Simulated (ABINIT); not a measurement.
## Run report: Br, elastic calculation (part 1 of 3)

System: Br (1 atom in the cell).
Method: Kohn-Sham DFT of a periodic cell, LDA-Teter, JTH PAW LDA v2.0, no spin polarisation (ABINIT 10.8.3).

The structure derives from a Materials Project entry.

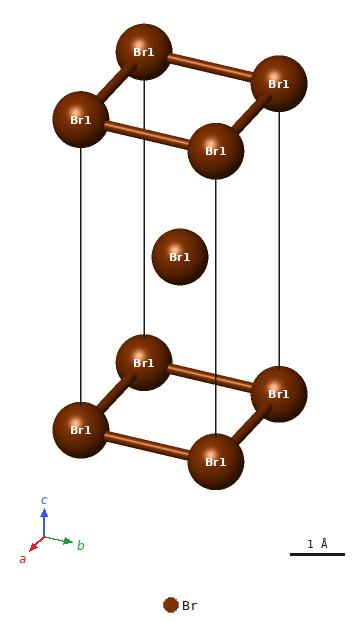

Fig. 1: The input geometry (ball-and-stick view of the cell 2 times as large as that of the calculation, set on its symmetry axes, seen at an oblique angle; atoms are numbered from 1 in the order of the input). An atom can appear more than once, as a periodic image.

Input file
```
ndtset 2

pp_dirpath "./"
pseudos "Br.LDA_PW-JTH.xml"

acell 7.3560963764 7.3560963764 7.3560963764
rprim
    -0.3582912812     0.3582912812     0.8621222161
     0.3582912812    -0.3582912812     0.8621222161
     0.3582912812     0.3582912812    -0.8621222161
ntypat 1
znucl 35
natom 1
typat 1
chkprim 0
chksymtnons 0
tolsym 1.0e-6
xred
            0.0            0.0            0.0

ecut 408.170794 eV
pawecutdg 30.0
ecutsm 0.5

ngkpt 10 10 10
nshiftk 1
shiftk 0.0 0.0 0.0

ixc 1

nband 12
occopt 3
tsmear 0.05 eV

nstep 80

prteig 0
prtebands 0
prtwf 0
prtden 0
prtpot 0

kptopt1 1
tolvrs1 1.0e-11
prtwf1 1
tolwfr1 1.0e-14
nbdbuf1 4
nline1 6

rfphon2 1
rfstrs2 3
rfatpol2 1 1
rfdir2 1 1 1
getwfk2 1
kptopt2 2
nqpt2 1
qpt2 0.0 0.0 0.0
tolvrs2 1.0e-8
```

File mrgddb.in
```
merged_DDB
Br
2
runo_DS1_DDB
runo_DS2_DDB
```

File anaddb.abi
```
ddb_filepath "merged_DDB"
output_file "anaddb.abo"
outdata_prefix "ana"
asr 1
chneut 0
dipdip 0
dieflag 0
enunit 0
elaflag 3
instrflag 1
eivec 1
nph1l 1
qph1l 0.0 0.0 0.0 1.0
```

Command:
```bash
abinit run.abi > log 2>&1
mrgddb < mrgddb.in > mrgddb.log 2>&1
anaddb anaddb.abi > anaddb.log 2>&1
```

What the program printed
```
.Version 10.8.3 of ABINIT
 DATASET    1 : space group I4/m m m (#139); Bravais tI (body-center tetrag.)
================================================================================
 Values of the parameters that define the memory need for DATASET  1.
     intxc =       0    ionmov =       0      iscf =      17    lmnmax =       8
     lnmax =       4     mgfft =      27  mpssoang =       2    mqgrid =    3001
     natom =       1  nloc_mem =       2    nspden =       1   nspinor =       1
    nsppol =       1      nsym =      16    n1xccc =       1    ntypat =       1
    occopt =       3   xclevel =       1
       mpw =         507          nfft =       19683          nkpt =         102
 PAW method is used; the additional fine FFT grid is defined by:
   mgfftf=        40    nfftf =     64000
================================================================================
================================================================================

 DATASET    2 : space group I4/m m m (#139); Bravais tI (body-center tetrag.)
================================================================================
 Values of the parameters that define the memory need for DATASET  2 (RF).
     intxc =       0      iscf =       7    lmnmax =       8     lnmax =       4
     mgfft =      27  mpssoang =       2    mqgrid =    3001     natom =       1
  nloc_mem =       2    nspden =       1   nspinor =       1    nsppol =       1
      nsym =      16    n1xccc =       1    ntypat =       1    occopt =       3
   xclevel =       1
      nfft =       19683          nkpt =         504
================================================================================
================================================================================

--------------------------------------------------------------------------------
------------- Echo of variables that govern the present computation ------------
--------------------------------------------------------------------------------
 -outvars: echo values of preprocessed input variables --------
            acell      7.3560963764E+00  7.3560963764E+00  7.3560963764E+00 Bohr
              amu      7.99040000E+01
          chkprim           0
      chksymtnons           0
             ecut      1.50000000E+01 Hartree
           ecutsm      5.00000000E-01 Hartree
           getwfk1          0
           getwfk2          1
             iscf1         17
             iscf2          7
                       outvar_i_n : Printing only first  50 k-points.
           jdtset        1    2
                       outvar_i_n : Printing only first  50 k-points.
           kptopt1          1
           kptopt2          2
         kptrlatt       10    0    0      0   10    0      0    0   10
          kptrlen      5.27125039E+01
            natom           1
            nband1         12
            nband2         12
           nbdbuf1          4
           nbdbuf2          2
           ndtset           2
            ngfft          27      27      27
          ngfftdg          40      40      40
             nkpt1        102
             nkpt2        504
            nline1          6
            nline2          4
             nqpt1          0
             nqpt2          1
            nstep          80
             nsym          16
           ntypat           1
                       prtocc : prtvol=0, do not print more k-points.
                       prtocc : prtvol=0, do not print more k-points.
           occopt           3
        optdriver1          0
        optdriver2          1
        pawecutdg      3.00000000E+01 Hartree
           prtden           0
        prtebands           0
           prteig           0
            prtwf1          1
            prtwf2          0
           rfphon1          0
           rfphon2          1
           rfstrs1          0
           rfstrs2          3
            rprim     -3.5829128120E-01  3.5829128120E-01  8.6212221610E-01
                       3.5829128120E-01 -3.5829128120E-01  8.6212221610E-01
                       3.5829128120E-01  3.5829128120E-01 -8.6212221610E-01
          spgroup         139
           tolsym      1.00000000E-06
           tolvrs1     1.00000000E-11
           tolvrs2     1.00000000E-08
           tolwfr1     1.00000000E-14
           tolwfr2     0.00000000E+00
           tsmear      1.83746611E-03 Hartree
            typat      1
           useylm           1
                       outvars : Printing only first  50 k-points.
            znucl       35.00000

================================================================================

 chkinp: Checking input parameters for consistency, jdtset=   1.

 chkinp: Checking input parameters for consistency, jdtset=   2.

================================================================================
== DATASET  1 ==================================================================

--- !DatasetInfo
iteration_state: {dtset: 1, }
dimensions: {natom: 1, nkpt: 102, mband: 12, nsppol: 1, nspinor: 1, nspden: 1, mpw: 507, }
cutoff_energies: {ecut:  15.0, pawecutdg:  30.0, }
electrons: {nelect:   7.00000000E+00, charge:   0.00000000E+00, occopt:   3.00000000E+00, tsmear:   1.83746611E-03, }
meta: {optdriver: 0, ionmov: 0, optcell: 0, iscf: 17, paral_kgb: 0, }
...

 Exchange-correlation functional for the present dataset will be:
  LDA: new Teter (4/93) with spin-polarized option - ixc=1
  S. Goedecker, M. Teter, J. Huetter, PRB 54, 1703 (1996)

 Real(R)+Recip(G) space primitive vectors, cartesian coordinates (Bohr,Bohr^-1):
 R(1)= -2.6356252  2.6356252  6.3418541  G(1)=  0.0000000  0.1897083  0.0788413
 R(2)=  2.6356252 -2.6356252  6.3418541  G(2)=  0.1897083  0.0000000  0.0788413
 R(3)=  2.6356252  2.6356252 -6.3418541  G(3)=  0.1897083  0.1897083  0.0000000
 Unit cell volume ucvol=  1.7621527E+02 bohr^3
 Angles (23,13,12)=  1.38009410E+02  1.38009410E+02  6.08885864E+01 degrees

 Coarse grid specifications (used for wave-functions):

 getcut: wavevector=  0.0000  0.0000  0.0000  ngfft=  27  27  27
         ecut(hartree)=     15.000   => boxcut(ratio)=   2.03087

 Fine grid specifications (used for densities):

 getcut: wavevector=  0.0000  0.0000  0.0000  ngfft=  40  40  40
         ecut(hartree)=     30.000   => boxcut(ratio)=   2.20566

 getcut : COMMENT -
  Note that boxcut > 2.2 ; recall that boxcut=Gcut(box)/Gcut(sphere) = 2
  is sufficient for exact treatment of convolution.
  Such a large boxcut is a waste : you could raise ecut
  e.g. ecut=   36.487025 Hartrees makes boxcut=2

--- Pseudopotential description ------------------------------------------------
- pspini: atom type   1  psp file is ./Br.LDA_PW-JTH.xml
 Pseudopotential format is: paw10
 basis_size (lnmax)=  4 (lmn_size=  8), orbitals=   0   0   1   1
 Spheres core radius: rc_sph= 2.20918964
 Shapefunction is BESSEL type: shapef(r,l)=aa(1,l)*jl(q(1,l)*r)+aa(2,l)*jl(q(2,l)*r)
 Radius for shape functions =  2.00422552
 Compensation charge density is not taken into account in XC energy/potential

   2.06217262E+02                                ecore*ucvol(ha*bohr**3)
--------------------------------------------------------------------------------

================================================================================

--- !BeginCycle
iteration_state: {dtset: 1, }
solver: {iscf: 17, nstep: 80, nline: 6, wfoptalg: 10, }
tolerances: {tolwfr: 1.00E-14, tolvrs: 1.00E-11, }
...

     iter   Etot(hartree)      deltaE(h)  residm     nres2
 ETOT  1  -13.648469416377    -1.365E+01 3.299E-01 8.363E-01
 ETOT  2  -13.696121740310    -4.765E-02 1.957E-05 1.209E-01
 ETOT  3  -13.695794120654     3.276E-04 1.016E-05 1.021E-02
 ETOT  4  -13.695760550672     3.357E-05 1.344E-06 7.246E-04
 ETOT  5  -13.695758445125     2.106E-06 7.684E-08 8.468E-05
 ETOT  6  -13.695758156477     2.886E-07 2.058E-08 5.454E-06
 ETOT  7  -13.695758161768    -5.292E-09 3.436E-10 2.947E-07
 ETOT  8  -13.695758161276     4.927E-10 4.172E-11 1.178E-08
 ETOT  9  -13.695758161271     4.846E-12 5.340E-13 7.327E-10
 ETOT 10  -13.695758161270     9.912E-13 1.048E-13 6.780E-11
 ETOT 11  -13.695758161270     7.105E-14 9.971E-15 1.429E-12

 At SCF step   11  max residual=  9.97E-15 < tolwfr=  1.00E-14 AND nres2   =  1.43E-12 < tolvrs=  1.00E-11 =>converged.

 Cartesian components of stress tensor (hartree/bohr^3)
  sigma(1 1)= -1.39311869E-07  sigma(3 2)=  0.00000000E+00
  sigma(2 2)= -1.39311869E-07  sigma(3 1)=  0.00000000E+00
  sigma(3 3)=  3.13885855E-08  sigma(2 1)=  0.00000000E+00

--- !ResultsGS
iteration_state: {dtset: 1, }
comment   : Summary of ground state results
lattice_vectors:
- [ -2.6356252,   2.6356252,   6.3418541, ]
- [  2.6356252,  -2.6356252,   6.3418541, ]
- [  2.6356252,   2.6356252,  -6.3418541, ]
lattice_lengths: [   7.35610,    7.35610,    7.35610, ]
lattice_angles: [138.009, 138.009,  60.889, ] # degrees, (23, 13, 12)
lattice_volume:   1.7621527E+02
convergence: {deltae:  7.105E-14, res2:  1.429E-12, residm:  9.971E-15, diffor: null, }
etotal    :  -1.36957582E+01
entropy   :   0.00000000E+00
fermie    :   3.68460173E-03
cartesian_stress_tensor: # hartree/bohr^3
- [ -1.39311869E-07,   0.00000000E+00,   0.00000000E+00, ]
- [  0.00000000E+00,  -1.39311869E-07,   0.00000000E+00, ]
- [  0.00000000E+00,   0.00000000E+00,   3.13885855E-08, ]
pressure_GPa:   2.4246E-03
xred      :
- [  0.0000E+00,   0.0000E+00,   0.0000E+00, Br]
cartesian_forces: # hartree/bohr
- [ -0.00000000E+00,  -0.00000000E+00,  -0.00000000E+00, ]
force_length_stats: {min:   0.00000000E+00, max:   0.00000000E+00, mean:   0.00000000E+00, }
...

 Integrated electronic density in atomic spheres:
 ------------------------------------------------
 Atom  Sphere_radius  Integrated_density
    1        2.20919          4.79259251

================================================================================

 ----iterations are completed or convergence reached----

 Mean square residual over all n,k,spin=   52.618E-16; max=  99.714E-16
 reduced coordinates (array xred) for    1 atoms
       0.000000000000      0.000000000000      0.000000000000
 rms dE/dt=  0.0000E+00; max dE/dt=  0.0000E+00; dE/dt below (all hartree)
    1       0.000000000000      0.000000000000      0.000000000000

 cartesian coordinates (angstrom) at end:
    1      0.00000000000000     0.00000000000000     0.00000000000000

 cartesian forces (hartree/bohr) at end:
    1     -0.00000000000000    -0.00000000000000    -0.00000000000000
 frms,max,avg= 0.0000000E+00 0.0000000E+00   0.000E+00  0.000E+00  0.000E+00 h/b

 cartesian forces (eV/Angstrom) at end:
    1     -0.00000000000000    -0.00000000000000    -0.00000000000000
 frms,max,avg= 0.0000000E+00 0.0000000E+00   0.000E+00  0.000E+00  0.000E+00 e/A
 length scales=  7.356096376400  7.356096376400  7.356096376400 bohr
              =  3.892678560956  3.892678560956  3.892678560956 angstroms
 Fermi (or HOMO) energy (hartree) =   0.00368   Average Vxc (hartree)=  -0.36273
 Eigenvalues (hartree) for nkpt= 102  k points:
 kpt#   1, nband= 12, wtk=  0.00100, kpt=  0.0000  0.0000  0.0000 (reduced coord)
  -0.61634   -0.07825    0.04198    0.04198    0.19600    0.36689    0.39047    0.58823
   0.58823    0.61176    0.68956    0.87721
      occupation numbers for kpt#   1
   2.00000    2.00000    0.00000    0.00000    0.00000    0.00000    0.00000    0.00000
   0.00000    0.00000    0.00000    0.00000
 prteigrs : prtvol=0 or 1, do not print more k-points.

--- !EnergyTerms
iteration_state     : {dtset: 1, }
comment             : Components of total free energy in Hartree
kinetic             :  4.77685321781216E+00
hartree             :  1.54705107263470E+00
xc                  : -6.13515518889826E+00
Ewald energy        : -1.22908638399339E+01
psp_core            :  1.17025761672242E+00
local_psp           : -5.37888251076999E+00
PAW spherical_terms :  2.61518624006170E+00
internal            : -1.36955533923712E+01
'-kT*entropy'       : -2.04609030506161E-04
total_energy        : -1.36957580014017E+01
total_energy_eV     : -3.72680560907627E+02
...

--- !EnergyTermsDC
iteration_state     : {dtset: 1, }
comment             : '"Double-counting" decomposition of free energy'
band_energy         : -1.64476714877395E+00
Ewald energy        : -1.22908638399339E+01
psp_core            :  1.17025761672242E+00
xc_dc               : -3.21619396991165E+00
PAW spherical_terms :  2.28601378965795E+00
internal            : -1.36955535522392E+01
'-kT*entropy'       : -2.04609030506161E-04
total_energy_dc     : -1.36957581612697E+01
total_energy_dc_eV  : -3.72680565257856E+02
...

--- !EnergyTermsWithPAWCore
iteration_state     : {dtset: 1, }
comment             : 'Components of total free energy, including PAW core contributions'
Total energy        : -2.60318834055162E+03
Total energy DC     : -2.60318834071148E+03
Total energy (eV)   : -7.08363634057844E+04
Total energy DC (eV): -7.08363634101346E+04
...

 Cartesian components of stress tensor (hartree/bohr^3)
  sigma(1 1)= -1.39311869E-07  sigma(3 2)=  0.00000000E+00
  sigma(2 2)= -1.39311869E-07  sigma(3 1)=  0.00000000E+00
  sigma(3 3)=  3.13885855E-08  sigma(2 1)=  0.00000000E+00

-Cartesian components of stress tensor (GPa)         [Pressure=  2.4246E-03 GPa]
- sigma(1 1)= -4.09869670E-03  sigma(3 2)=  0.00000000E+00
- sigma(2 2)= -4.09869670E-03  sigma(3 1)=  0.00000000E+00
- sigma(3 3)=  9.23484069E-04  sigma(2 1)=  0.00000000E+00

================================================================================
== DATASET  2 ==================================================================

--- !DatasetInfo
iteration_state: {dtset: 2, }
dimensions: {natom: 1, nkpt: 504, mband: 12, nsppol: 1, nspinor: 1, nspden: 1, mpw: 507, }
cutoff_energies: {ecut:  15.0, pawecutdg:  30.0, }
electrons: {nelect:   7.00000000E+00, charge:   0.00000000E+00, occopt:   3.00000000E+00, tsmear:   1.83746611E-03, }
meta: {optdriver: 1, rfphon: 1, rfstrs: 3, }
...

 mkfilename : getwfk/=0, take file _WFK from output of DATASET   1.

 Exchange-correlation functional for the present dataset will be:
  LDA: new Teter (4/93) with spin-polarized option - ixc=1
  S. Goedecker, M. Teter, J. Huetter, PRB 54, 1703 (1996)

 Real(R)+Recip(G) space primitive vectors, cartesian coordinates (Bohr,Bohr^-1):
 R(1)= -2.6356252  2.6356252  6.3418541  G(1)=  0.0000000  0.1897083  0.0788413
 R(2)=  2.6356252 -2.6356252  6.3418541  G(2)=  0.1897083  0.0000000  0.0788413
 R(3)=  2.6356252  2.6356252 -6.3418541  G(3)=  0.1897083  0.1897083  0.0000000
 Unit cell volume ucvol=  1.7621527E+02 bohr^3
 Angles (23,13,12)=  1.38009410E+02  1.38009410E+02  6.08885864E+01 degrees
 setup1 : take into account q-point for computing boxcut.

 Coarse grid specifications (used for wave-functions):

 getcut: wavevector=  0.0000  0.0000  0.0000  ngfft=  27  27  27
         ecut(hartree)=     15.000   => boxcut(ratio)=   2.03087

 Fine grid specifications (used for densities):

 getcut: wavevector=  0.0000  0.0000  0.0000  ngfft=  40  40  40
         ecut(hartree)=     30.000   => boxcut(ratio)=   2.20566

 getcut : COMMENT -
  Note that boxcut > 2.2 ; recall that boxcut=Gcut(box)/Gcut(sphere) = 2
  is sufficient for exact treatment of convolution.
  Such a large boxcut is a waste : you could raise ecut
  e.g. ecut=   36.487025 Hartrees makes boxcut=2

--------------------------------------------------------------------------------

 symkchk : k-point set has full space-group symmetry.

 ==>  initialize data related to q vector <==

 The list of irreducible perturbations for this q vector is:
    1)    idir= 1    ipert=   1
    2)    idir= 1    ipert=   4
    3)    idir= 2    ipert=   4
    4)    idir= 3    ipert=   4
    5)    idir= 1    ipert=   5
    6)    idir= 2    ipert=   5
    7)    idir= 3    ipert=   5

================================================================================

 The perturbation idir=   2  ipert=   1 is
 symmetric of a previously calculated perturbation.
 So, its SCF calculation is not needed.

 The perturbation idir=   3  ipert=   1 is
 symmetric of a previously calculated perturbation.
 So, its SCF calculation is not needed.

--------------------------------------------------------------------------------
 Perturbation wavevector (in red.coord.)   0.000000  0.000000  0.000000
 Perturbation : displacement of atom   1   along direction   1
 Found     2 symmetries that leave the perturbation invariant.
 symkpt : the number of k-points, thanks to the symmetries,
 is reduced to   282 .

--------------------------------------------------------------------------------

--------------------------------------------------------------------------------

 dfpt_looppert : total number of electrons, from k and k+q
  fully or partially occupied states are    7.000000E+00 and    7.000000E+00.
 Initialisation of the first-order wave-functions :
  ireadwf=   0
```

Run time: the LDA-Teter elastic-constant run behind this needed 2.9 min of wall time on one thread of Intel Xeon 6975P-C (Granite Rapids). The host was shared, so the time is rough.
